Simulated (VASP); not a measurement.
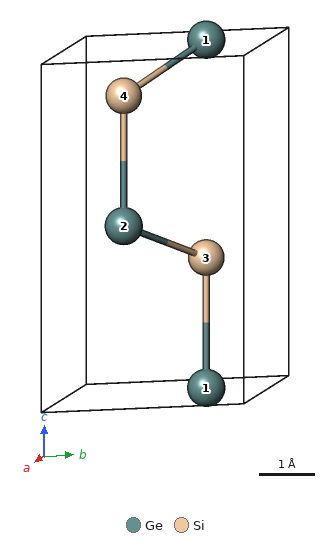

**Figure 1.** The structure (ball-and-stick view of the cell of the calculation, seen slightly off an axis; atoms are numbered from 1 in the order of the input). Near neighbours in the crystal (not all of them lie inside the picture): Ge has 4 Si at 2.40 to 2.41 Å; Si has 4 Ge at 2.40 to 2.41 Å.

GeSi: band-structure run

System: GeSi (4 atoms in the cell).
Method: Kohn-Sham DFT of a periodic cell, LDA, VASP PAW LDA potentials, recommended, no spin polarisation (VASP 6.6.1).

The structure derives from a Materials Project entry.

**INCAR**
```
PREC     = Accurate       # precision mode
ENCUT    = 520            # plane-wave cutoff, eV
EDIFF    = 1E-6           # SCF threshold, eV
ISMEAR   = 0              # smearing method
SIGMA    = 0.02           # smearing width, eV
LREAL    = False          # projectors in reciprocal space
LASPH    = True           # aspherical terms in the spheres
NELM     = 60             # most SCF steps
ALGO     = Normal         # electronic algorithm
ISIF     = 2              # what is computed and relaxed
LWAVE    = False          # write WAVECAR
LCHARG   = False          # write CHGCAR
```

**KPOINTS**
```
Automatic mesh
0
Gamma
  8 8 4
```

**KPOINTS_OPT**
```
path GMKGALHA,LM,KH
20
line-mode
reciprocal
 0.0000000000  0.0000000000  0.0000000000  G
 0.5000000000  0.0000000000  0.0000000000  M

 0.5000000000  0.0000000000  0.0000000000  M
 0.3333333333  0.3333333333  0.0000000000  K

 0.3333333333  0.3333333333  0.0000000000  K
 0.0000000000  0.0000000000  0.0000000000  G

 0.0000000000  0.0000000000  0.0000000000  G
 0.0000000000  0.0000000000  0.5000000000  A

 0.0000000000  0.0000000000  0.5000000000  A
 0.5000000000  0.0000000000  0.5000000000  L

 0.5000000000  0.0000000000  0.5000000000  L
 0.3333333333  0.3333333333  0.5000000000  H

 0.3333333333  0.3333333333  0.5000000000  H
 0.0000000000  0.0000000000  0.5000000000  A

 0.5000000000  0.0000000000  0.5000000000  L
 0.5000000000  0.0000000000  0.0000000000  M

 0.3333333333  0.3333333333  0.0000000000  K
 0.3333333333  0.3333333333  0.5000000000  H
```

**POSCAR**
```
SiGe
1.0
    3.9044512986      0.0000000000      0.0000000000
   -1.9522256493      3.3813540124      0.0000000000
    0.0000000000      0.0000000000      6.4507830000
Ge Si
2 2
Direct
    0.3333333333      0.6666666667      0.0003920000
    0.6666666667      0.3333333333      0.5003920000
    0.3333333333      0.6666666667      0.3746070000
    0.6666666667      0.3333333333      0.8746070000
```

Machine: 1 thread of AMD EPYC (Zen 5), 64 GiB of memory available, shared host.

Launch command:
```bash
cat potpaw_LDA.64/Ge_d/POTCAR potpaw_LDA.64/Si/POTCAR > POTCAR
mpirun -np 1 vasp_std > vasp.out
```

**OSZICAR**
```
N       E                     dE             d eps       ncg     rms          rms(c)
DAV:   1     0.263489571056E+03    0.26349E+03   -0.18360E+04  1478   0.343E+03
DAV:   2     0.176115944751E+02   -0.24588E+03   -0.24147E+03  1350   0.707E+02
DAV:   3    -0.211200810917E+02   -0.38732E+02   -0.38427E+02  1596   0.169E+02
DAV:   4    -0.225920243991E+02   -0.14719E+01   -0.14710E+01  1556   0.375E+01
DAV:   5    -0.226280187089E+02   -0.35994E-01   -0.35988E-01  1656   0.625E+00    0.583E+00
DAV:   6    -0.223406683283E+02    0.28735E+00   -0.14123E-01  1530   0.235E+00    0.342E+00
DAV:   7    -0.221988402415E+02    0.14183E+00   -0.25818E-01  1422   0.289E+00    0.220E-01
DAV:   8    -0.222004079476E+02   -0.15677E-02   -0.19314E-02  1680   0.138E+00    0.999E-02
DAV:   9    -0.222004486975E+02   -0.40750E-04   -0.43142E-04  1604   0.182E-01    0.833E-02
DAV:  10    -0.222004747170E+02   -0.26020E-04   -0.92089E-05  1700   0.784E-02    0.292E-02
[... 50 further cycles ...]
DAV:   1    -0.322050695247E+04   -0.39450E+05     1446
DAV:   2    -0.106502054684E+05   -0.74297E+04     1344
DAV:   3    -0.117578094155E+05   -0.11076E+04     1590
DAV:   4    -0.117982670910E+05   -0.40458E+02     1518
DAV:   5    -0.117991869245E+05   -0.91983E+00     1624
DAV:   6    -0.117992216306E+05   -0.34706E-01     1626
DAV:   7    -0.117992237217E+05   -0.20910E-02     1940
DAV:   8    -0.117992237697E+05   -0.48024E-04     1504
DAV:   9    -0.117992237716E+05   -0.19580E-05     1204
DAV:  10    -0.117992237718E+05   -0.18117E-06     1062
```

**Parts of OUTCAR**
```
PREC = Accurate
   ENCUT = 520
   EDIFF = 1E-6
   ISMEAR = 0
   LREAL = False
   LASPH = True
   NELM = 60
   ISIF = 2

 ion  position               nearest neighbor table
   1  0.333  0.667  0.000-   4 2.40   4 2.40   4 2.40   3 2.41
   2  0.667  0.333  0.500-   3 2.40   3 2.40   3 2.40   4 2.41
   3  0.333  0.667  0.375-   2 2.40   2 2.40   2 2.40   1 2.41
   4  0.667  0.333  0.875-   1 2.40   1 2.40   1 2.40   2 2.41

  LATTYP: Found a hexagonal cell.
 ALAT       =     3.9044512986
 C/A-ratio  =     1.6521612146

  Lattice vectors:

 A1 = (   3.9044512986,   0.0000000000,   0.0000000000)
 A2 = (  -1.9522256493,   3.3813540124,   0.0000000000)
 A3 = (   0.0000000000,   0.0000000000,   6.4507830000)

Analysis of symmetry for initial positions (statically):
=====================================================================
 Subroutine PRICEL returns:
 Original cell was already a primitive cell.

 Routine SETGRP: Setting up the symmetry group for a
 hexagonal supercell.

 Subroutine GETGRP returns: Found 12 space group operations
 (whereof  6 operations were pure point group operations)
 out of a pool of 24 trial point group operations.

The static configuration has the point symmetry C_3v.
 The point group associated with its full space group is C_6v.

Analysis of symmetry for dynamics (positions and initial velocities):
=====================================================================
 Subroutine PRICEL returns:
 Original cell was already a primitive cell.

 Routine SETGRP: Setting up the symmetry group for a
 hexagonal supercell.

 Subroutine GETGRP returns: Found 12 space group operations
 (whereof  6 operations were pure point group operations)
 out of a pool of 24 trial point group operations.

The dynamic configuration has the point symmetry C_3v.
 The point group associated with its full space group is C_6v.

 Subroutine INISYM returns: Found 12 space group operations
 (whereof  6 operations are pure point group operations),
 and found     1 'primitive' translations

----------------------------------------------------------------------------------------

                                     Primitive cell

  volume of cell :      85.1654

  direct lattice vectors                    reciprocal lattice vectors
     3.904451299  0.000000000  0.000000000     0.256117934  0.147869758  0.000000000
    -1.952225649  3.381354012  0.000000000     0.000000000  0.295739516  0.000000000
     0.000000000  0.000000000  6.450783000     0.000000000  0.000000000  0.155019941

  length of vectors
     3.904451299  3.904451299  6.450783000     0.295739516  0.295739516  0.155019941

  position of ions in fractional coordinates (direct lattice)
     0.333333333  0.666666667  0.000392000
     0.666666667  0.333333333  0.500392000
     0.333333333  0.666666667  0.374607000
     0.666666667  0.333333333  0.874607000

  ion indices of the primitive-cell ions
   primitive index   ion index
                 1           1
                 2           2
                 3           3
                 4           4

----------------------------------------------------------------------------------------

 KPOINTS: Automatic mesh

Automatic generation of k-mesh.
 Grid dimensions read from file:
 generate k-points for:    8    8    4

 Generating k-lattice:

  Cartesian coordinates                     Fractional coordinates (reciprocal lattice)
     0.032014742  0.018483720  0.000000000     0.125000000  0.000000000  0.000000000
     0.000000000  0.036967440  0.000000000     0.000000000  0.125000000  0.000000000
     0.000000000  0.000000000  0.038754985     0.000000000  0.000000000  0.250000000

  Length of vectors
     0.036967440  0.036967440  0.038754985

  Shift w.r.t. Gamma in fractional coordinates (k-lattice)
     0.000000000  0.000000000  0.000000000

 Subroutine IBZKPT returns following result:
 ===========================================

 Found     30 irreducible k-points:

 Following reciprocal coordinates:
            Coordinates               Weight
  0.000000  0.000000  0.000000      1.000000
  0.125000 -0.000000  0.000000      6.000000
  0.250000 -0.000000  0.000000      6.000000
  0.375000 -0.000000  0.000000      6.000000
  0.500000 -0.000000  0.000000      3.000000
  0.125000  0.125000  0.000000      6.000000
  0.250000  0.125000  0.000000     12.000000
  0.375000  0.125000  0.000000     12.000000
  0.250000  0.250000  0.000000      6.000000
  0.375000  0.250000  0.000000      6.000000
  0.000000  0.000000  0.250000      2.000000
  0.125000 -0.000000  0.250000     12.000000
  0.250000 -0.000000  0.250000     12.000000
  0.375000 -0.000000  0.250000     12.000000
  0.500000 -0.000000  0.250000      6.000000
  0.125000  0.125000  0.250000     12.000000
  0.250000  0.125000  0.250000     24.000000
  0.375000  0.125000  0.250000     24.000000
  0.250000  0.250000  0.250000     12.000000
  0.375000  0.250000  0.250000     12.000000
  0.000000  0.000000  0.500000      1.000000
  0.125000 -0.000000  0.500000      6.000000
  0.250000 -0.000000  0.500000      6.000000
  0.375000 -0.000000  0.500000      6.000000
 [... further k-points ...]
   k-points           NKPTS =     30   k-points in BZ     NKDIM =     30   number of bands    NBANDS=     22
   number of dos      NEDOS =    301   number of ions     NIONS =      4
   total plane-waves  NPLWV =  43200
   dimension x,y,z NGX =    30 NGY =   30 NGZ =   48
   dimension x,y,z NGXF=    60 NGYF=   60 NGZF=   96
   ions per type =               2   2
   NGX,Y,Z   is equivalent  to a cutoff of  12.77, 12.77, 12.37 a.u.
   NGXF,Y,Z  is equivalent  to a cutoff of  25.55, 25.55, 24.74 a.u.
 SYSTEM =  unknown system
   PREC   = accura    normal or accurate (medium, high low for compatibility)
   ISTART =      0    job   : 0-new  1-cont  2-samecut
   ICHARG =      2    charge: 1-file 2-atom 10-const
   ISPIN  =      1    spin polarized calculation?
   LNONCOLLINEAR =      F non collinear calculations
   LSORBIT =      F    spin-orbit coupling
   LASPH  =      T    aspherical Exc in radial PAW
   ENCUT  =  520.0 eV  38.22 Ry    6.18 a.u.   7.26  7.26 11.99*2*pi/ulx,y,z
   NELM   =     60;   NELMIN=  2; NELMDL= -5     # of ELM steps
   EDIFF  = 0.1E-05   stopping-criterion for ELM
   LREAL  =      F    real-space projection
   EDIFFG = 0.1E-04   stopping-criterion for IOM
   NSW    =      0    number of steps for IOM
   IBRION =     -1    ionic relax: 0-MD 1-quasi-New 2-CG
   NFREE  =      0    steps in history (QN), initial steepest desc. (CG)
   ISIF   =      2    stress and relaxation
   ISYM   =      2    0-nonsym 1-usesym 2-fastsym
   POTIM  = 0.5000    time-step for ionic-motion
   TEBEG  =    0.0;   TEEND  =   0.0 temperature during run
   PSTRESS=    0.0 pullay stress
   NELECT =      36.0000    total number of electrons
   NUPDOWN=      -1.0000    fix difference up-down
   EMIN   =  10.00;   EMAX   =-10.00  energy-range for DOS
   EFERMI =   0.00;   METHOD = LEGACY
   ISMEAR =     0;   SIGMA  =   0.02  broadening in eV -4-tet -1-fermi 0-gaus
   EFERMI_NEDOS =   21; number of points for ismear=-14 and -15
   IALGO  =     38    algorithm
   IMIX   =      4    mixing-type and parameters
     AMIX     =   0.40;   BMIX     =  1.00
     AMIX_MAG =   1.60;   BMIX_MAG =  1.00
  volume/ion in A,a.u.               =      21.29       143.68
  Fermi-wavevector in a.u.,A,eV,Ry     =   1.228631  2.321775 20.538443  1.509533
  Thomas-Fermi vector in A             =   2.363549
   LORBIT       =      0    0 simple, 1 ext, 2 COOP (PROOUT), +10 PAW based schemes
   GGA     = CA    functional components
   LHFCALC =     F    Hartree Fock is set to
   AEXX    =    0.0000 exact exchange contribution
   IVDW    =     0    specifies the selected vdW correction
   LEPSILON=     F    determine dielectric tensor
   LRPA    =     F    only Hartree local field effects (RPA)
 non-spin polarized calculation
 Gauss-broadening in eV      SIGMA  =   0.02
  energy-cutoff  :      520.00
  volume of cell :       85.17
 maximum number of plane-waves:      2316
 NGX is ok and might be reduce to    30
   NGX = 15   NGY = 15   NGZ = 23

 number of electron      35.9999968 magnetization

 Free energy of the ion-electron system (eV)
  ---------------------------------------------------
  ext. energy  EPLUGINS =         0.00000000
  ---------------------------------------------------
  free energy    TOTEN  =       -22.20047105 eV

  energy without entropy =      -22.20047105  energy(sigma->0) =      -22.20047105

 E-fermi :   5.5665     XC(G=0):  -9.9750     alpha+bet :-11.1731

 val. band max:        5.4374076910   @ k =   0.0000   0.0000   0.0000
 cond. band min:       5.7986523056   @ k =   0.5000  -0.0000   0.0000
 fundamental gap:      0.3612446146
 Fermi energy:         5.5665306263

 k-point     1 :       0.0000    0.0000    0.0000
  band No.  band energies     occupation
      1     -19.2515      2.00000
      2     -19.2514      2.00000
      3     -19.2478      2.00000
      4     -19.2478      2.00000
      5     -19.2449      2.00000
      6     -19.2449      2.00000
      7     -19.2223      2.00000
      8     -19.2223      2.00000
      9     -19.2185      2.00000
     10     -19.2185      2.00000
     11      -7.1984      2.00000
     12      -5.0610      2.00000
     13      -2.0287      2.00000
     14       3.8729      2.00000
     15       3.8729      2.00000
     16       5.1329      2.00000
     17       5.4374      2.00000
     18       5.4374      2.00000
     19       5.8030      0.00000
     20       6.7911      0.00000
     21       7.4838      0.00000
     22       7.4838      0.00000

 k-point     2 :       0.1250   -0.0000    0.0000
  band No.  band energies     occupation
      1     -19.2516      2.00000
      2     -19.2507      2.00000
      3     -19.2480      2.00000
      4     -19.2470      2.00000
      5     -19.2446      2.00000
      6     -19.2440      2.00000
      7     -19.2225      2.00000
      8     -19.2220      2.00000
      9     -19.2190      2.00000
     10     -19.2181      2.00000
     11      -7.0233      2.00000
     12      -4.8855      2.00000
     13      -1.9613      2.00000
     14       2.4953      2.00000
     15       3.5211      2.00000
     16       3.8725      2.00000
     17       4.8338      2.00000
     18       5.1119      2.00000
     19       6.6196      0.00000
     20       7.3917      0.00000
     21       7.8626      0.00000
     22       7.9787      0.00000

 k-point     3 :       0.2500   -0.0000    0.0000
  band No.  band energies     occupation
      1     -19.2527      2.00000
      2     -19.2491      2.00000
      3     -19.2483      2.00000
      4     -19.2453      2.00000
      5     -19.2430      2.00000
      6     -19.2417      2.00000
      7     -19.2232      2.00000
      8     -19.2209      2.00000
      9     -19.2200      2.00000
     10     -19.2170      2.00000
     11      -6.5110      2.00000
     12      -4.3775      2.00000
     13      -1.9554      2.00000
     14       0.9366      2.00000
     15       1.8125      2.00000
     16       2.9067      2.00000
     17       4.0084      2.00000
     18       4.5240      2.00000
     19       6.3412      0.00000
     20       7.7367      0.00000
     21       8.4787      0.00000
     22       8.6771      0.00000

 k-point     4 :       0.3750   -0.0000    0.0000
  band No.  band energies     occupation
      1     -19.2541      2.00000
      2     -19.2498      2.00000
      3     -19.2468      2.00000
      4     -19.2440      2.00000
      5     -19.2410      2.00000
      6     -19.2397      2.00000
      7     -19.2238      2.00000
      8     -19.2208      2.00000
      9     -19.2194      2.00000
     10     -19.2157      2.00000
     11      -5.7302      2.00000
     12      -3.6903      2.00000
     13      -2.5111      2.00000
     14       0.0119      2.00000
     15       0.5096      2.00000
     16       2.4517      2.00000
     17       3.0044      2.00000
     18       4.0807      2.00000
     19       5.9622      0.00000
     20       7.5183      0.00000
     21       8.7802      0.00000
     22       8.8084      0.00000

 k-point     5 :       0.5000   -0.0000    0.0000
  band No.  band energies     occupation
      1     -19.2547      2.00000
      2     -19.2502      2.00000
      3     -19.2460      2.00000
      4     -19.2436      2.00000
      5     -19.2402      2.00000
      6     -19.2389      2.00000
      7     -19.2240      2.00000
      8     -19.2211      2.00000
      9     -19.2186      2.00000
     10     -19.2152      2.00000
     11      -5.1329      2.00000
     12      -3.6945      2.00000
     13      -2.5714      2.00000
     14      -0.9635      2.00000
     15       0.7063      2.00000
     16       2.2902      2.00000
     17       2.4388      2.00000
     18       3.9224      2.00000
     19       5.7987      0.00000
     20       7.3724      0.00000
     21       8.6376      0.00000
     22       8.7741      0.00000

 [... the levels of 18 k-points are left out ...]

 k-point    24 :       0.3750   -0.0000    0.5000
  band No.  band energies     occupation
      1     -19.2529      2.00000
      2     -19.2529      2.00000
      3     -19.2432      2.00000
      4     -19.2432      2.00000
      5     -19.2417      2.00000
      6     -19.2417      2.00000
      7     -19.2220      2.00000
      8     -19.2220      2.00000
      9     -19.2177      2.00000
     10     -19.2177      2.00000
     11      -5.0170      2.00000
     12      -5.0170      2.00000
     13      -1.3552      2.00000
     14      -1.3552      2.00000
     15       2.6526      2.00000
     16       2.6526      2.00000
     17       3.1010      2.00000
     18       3.1010      2.00000
     19       6.2308      0.00000
     20       6.2308      0.00000
     21       7.7657      0.00000
     22       7.7657      0.00000

 [... further k-points ...]

------------------------ aborting loop because EDIFF is reached ----------------------------------------

  FORCE on cell =-STRESS in cart. coord.  units (eV):
  Direction    XX          YY          ZZ          XY          YZ          ZX
  --------------------------------------------------------------------------------------
  -------------------------------------------------------------------------------------
  Total       -1.0544033     -1.0544033     -1.1256905      0.0000000      0.0000000     -0.0000000
  in kB      -19.8360066    -19.8360066    -21.1771009      0.0000000      0.0000000     -0.0000000
  external PRESSURE =     -20.2830380 kB  Pullay stress =       0.0000000 kB

 VOLUME and BASIS-vectors are now :
 -----------------------------------------------------------------------------
  energy-cutoff  :      520.00
  volume of cell :       85.17
      direct lattice vectors                 reciprocal lattice vectors
     3.904451299  0.000000000  0.000000000     0.256117934  0.147869758  0.000000000
    -1.952225649  3.381354012  0.000000000     0.000000000  0.295739516  0.000000000
     0.000000000  0.000000000  6.450783000     0.000000000  0.000000000  0.155019941

 POSITION                                       TOTAL-FORCE (eV/Angst)
 -----------------------------------------------------------------------------------
     -0.00000      2.25424      0.00253        -0.000000     -0.000000      0.003083
      1.95223      1.12712      3.22792         0.000000      0.000000      0.003083
     -0.00000      2.25424      2.41651         0.000000      0.000000     -0.003083
      1.95223      1.12712      5.64190        -0.000000     -0.000000     -0.003083
 -----------------------------------------------------------------------------------
    total drift:                                0.000000      0.000001      0.000955

  FREE ENERGIE OF THE ION-ELECTRON SYSTEM (eV)
  ---------------------------------------------------
  free  energy   TOTEN  =       -22.2004710474 eV

  energy  without entropy=      -22.2004710474  energy(sigma->0) =      -22.20047105
```

**CONTCAR**
```
SiGe
   1.00000000000000
     3.9044512986000002    0.0000000000000000    0.0000000000000000
    -1.9522256493000001    3.3813540124000001    0.0000000000000000
     0.0000000000000000    0.0000000000000000    6.4507830000000004
  Ge              Si
     2     2
Direct
     0.3333333332999970    0.6666666667000030    0.0003919999999979
     0.6666666667000030    0.3333333332999970    0.5003919999999979
     0.3333333332999970    0.6666666667000030    0.3746069999999975
     0.6666666667000030    0.3333333332999970    0.8746069999999975

  0.00000000E+00  0.00000000E+00  0.00000000E+00
  0.00000000E+00  0.00000000E+00  0.00000000E+00
  0.00000000E+00  0.00000000E+00  0.00000000E+00
  0.00000000E+00  0.00000000E+00  0.00000000E+00
```

**Summary**

| quantity | value |
| --- | --- |
| outcome | converged |
| space group (tolerance 0.01 Å) | P6₃mc (186) |
| electrons treated | 36 |
| free energy | −22.2005 eV |
| Fermi energy of the self-consistent step | 5.567 eV |
| gap on the k-point mesh | 0.36 eV |
| gap on the band path | 0.36 eV |
| pressure | −2.03 GPa |
| largest force (length of the vector) | 0.003 eV/Å |
| wall time | 81 s |
| peak memory | 0.19 GiB |
